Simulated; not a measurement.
# Si3H8SO: single-point calculation

- system: Si3H8SO
- method: RKS r2SCAN-D4/def2-TZVPP

The geometry comes from this level: PBE0-D4/def2-TZVP. Figures and captions count atoms from 1; the log counts them from 0 in places.

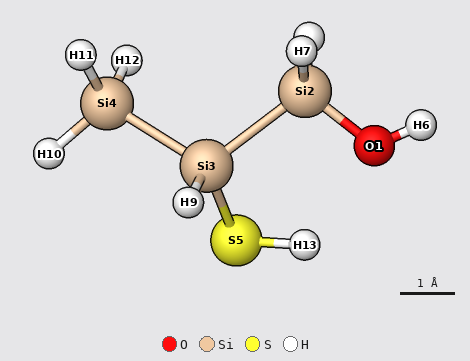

The structure (ball-and-stick view, seen at a tilt; atoms are numbered from 1 in the order of the input). Bond lengths as drawn: H–O 0.96 Å, H–S 1.35 Å, H–Si 1.49 Å, O–Si 1.66 Å, Si–Si 2.34 Å and S–Si 2.15 Å.

## Input
```yaml
crystal:
  periodic: [false, false, false]
  atoms:
    - {symbol: O, position_ang: [-2.299478, 0.392930, 1.448510]}
    - {symbol: Si, position_ang: [-0.900114, -0.480443, 1.292793]}
    - {symbol: Si, position_ang: [0.385072, 0.751274, -0.221717]}
    - {symbol: Si, position_ang: [2.023669, -0.563318, -1.246344]}
    - {symbol: S, position_ang: [-0.968503, 1.401216, -1.758304]}
    - {symbol: H, position_ang: [-3.011527, 0.014302, 1.966147]}
    - {symbol: H, position_ang: [-0.217152, -0.650272, 2.608166]}
    - {symbol: H, position_ang: [-1.180004, -1.843388, 0.756691]}
    - {symbol: H, position_ang: [1.035547, 1.905406, 0.464234]}
    - {symbol: H, position_ang: [2.690193, 0.189444, -2.342235]}
    - {symbol: H, position_ang: [3.048806, -0.952606, -0.240002]}
    - {symbol: H, position_ang: [1.405518, -1.793056, -1.807556]}
    - {symbol: H, position_ang: [-1.991725, 1.593710, -0.905679]}
basis:
  gaussian: {orbitals: def2-TZVPP}
hamiltonian: {xc: r2scan, dispersion: d4}
output: {forces: true, orbitals: {seedname: orbitals}}
```

Run on 4 threads of Arm Neoverse V1, 23 GiB of memory available, shared host.

Launched with:
```bash
dft run in.yaml --threads 4 --pin off --events-out ev --progress --plain --max-ram 10444MiB
```

## The program's output
```
Functional definition: r2SCAN
  name "r2SCAN"
  cite "Furness, Kaplan, Ning, Perdew & Sun, J. Phys. Chem. Lett. 11, 8208 (2020) doi:10.1021/acs.jpclett.0c02405"
  cite "Furness, Kaplan, Ning, Perdew & Sun, J. Phys. Chem. Lett. 11, 9248 (2020) doi:10.1021/acs.jpclett.0c03077"
  parent r2scan
  parameter k0 = 0.174
  parameter k1 = 0.065
  parameter a1 = 4.9479
  exchange = r2scan_x(k0 = k0, k1 = k1, a1 = a1)
  correlation = r2scan_c
1771 factors; their error is unknown
mean field evaluation 1: about -36639.9797 eV, gradient 5.8e1 eV
mean field evaluation 2: about -36622.5383 eV, gradient 1.1e2 eV
mean field evaluation 4: about -36645.6944 eV, gradient 4.3e0 eV
mean field evaluation 8: about -36645.7366 eV, gradient 1.4e-1 eV
mean field evaluation 16: about -36645.6841 eV, gradient 2.8e-4 eV
mean field -36645.68407031 eV, -1346.7040502470 hartree, gradient 3.4e-5 eV, S^2 0.000000; 0 other end points of the search recorded, 0 dependent functions left out
the calculation of the forces begins
reference -36645.68408641 eV, -1346.7040508386 hartree; 37, 37 occupied and 274, 274 virtual orbitals, 1771 factors
Total energy: -36645.77811242 eV, -1346.7075062307 hartree
Atom 0 at    -2.299478     0.392930     1.448510 Å, force    -0.021727     0.046292    -0.011905 eV/Å
Atom 1 at    -0.900114    -0.480443     1.292793 Å, force     0.034239    -0.052740     0.015819 eV/Å
Atom 2 at     0.385072     0.751274    -0.221717 Å, force     0.044288    -0.008632     0.047211 eV/Å
Atom 3 at     2.023669    -0.563318    -1.246344 Å, force     0.016262    -0.013303    -0.002011 eV/Å
Atom 4 at    -0.968503     1.401216    -1.758304 Å, force    -0.045228     0.020261    -0.061533 eV/Å
Atom 5 at    -3.011527     0.014302     1.966147 Å, force    -0.029559    -0.010129     0.019087 eV/Å
Atom 6 at    -0.217152    -0.650272     2.608166 Å, force    -0.002964    -0.004204    -0.014115 eV/Å
Atom 7 at    -1.180004    -1.843388     0.756691 Å, force     0.011609     0.010638     0.007275 eV/Å
Atom 8 at     1.035547     1.905406     0.464234 Å, force     0.006948    -0.002740     0.003074 eV/Å
Atom 9 at     2.690193     0.189444    -2.342235 Å, force    -0.006171    -0.017346     0.014967 eV/Å
Atom 10 at     3.048806    -0.952606    -0.240002 Å, force    -0.012929     0.004343    -0.023379 eV/Å
Atom 11 at     1.405518    -1.793056    -1.807556 Å, force     0.016531     0.021702     0.006259 eV/Å
Atom 12 at    -1.991725     1.593710    -0.905679 Å, force    -0.011297     0.005857    -0.000749 eV/Å
Dipole moment:    -0.184749    -0.196293     0.362067 e Å
```

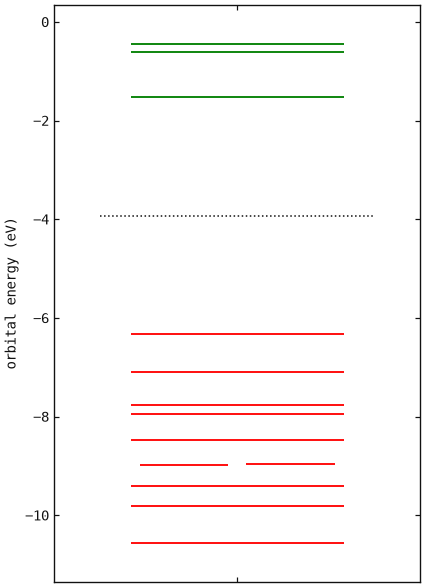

Orbital energies near the frontier; the dotted line parts filled from empty levels, and levels within 0.02 eV of each other stand side by side. Highest filled −6.32 eV, lowest empty −1.53 eV, 4.79 eV apart.

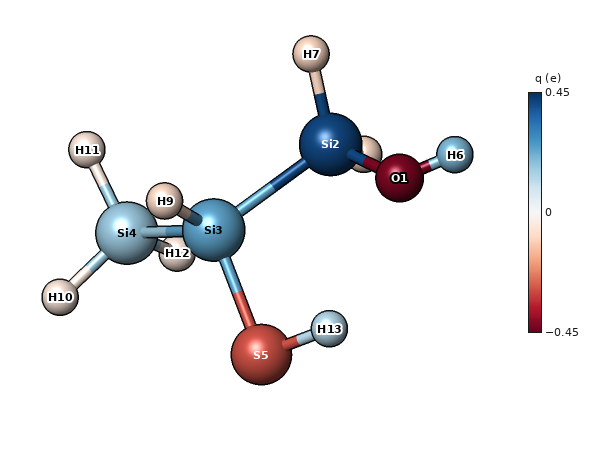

Mulliken charges, as the colour of each atom (ball-and-stick view, seen at a tilt; atoms are numbered from 1 in the order of the input). By element: O −0.42, Si +0.16 to +0.41, S −0.29 and H −0.09 to +0.20 e.

## Results in brief

- outcome: converged
- total energy: −36645.7781 eV
- mean-field energy: −36645.6841 eV
- dispersion energy: −0.0940 eV
- SCF solution under orbital rotations: stable
- HOMO: −6.32 eV
- LUMO: −1.53 eV
- largest force (length of the vector): 0.079 eV/Å
- dipole moment: 2.17 D
- wall time: 8 s (CPU time 30 s)
- peak memory: 0.57 GiB
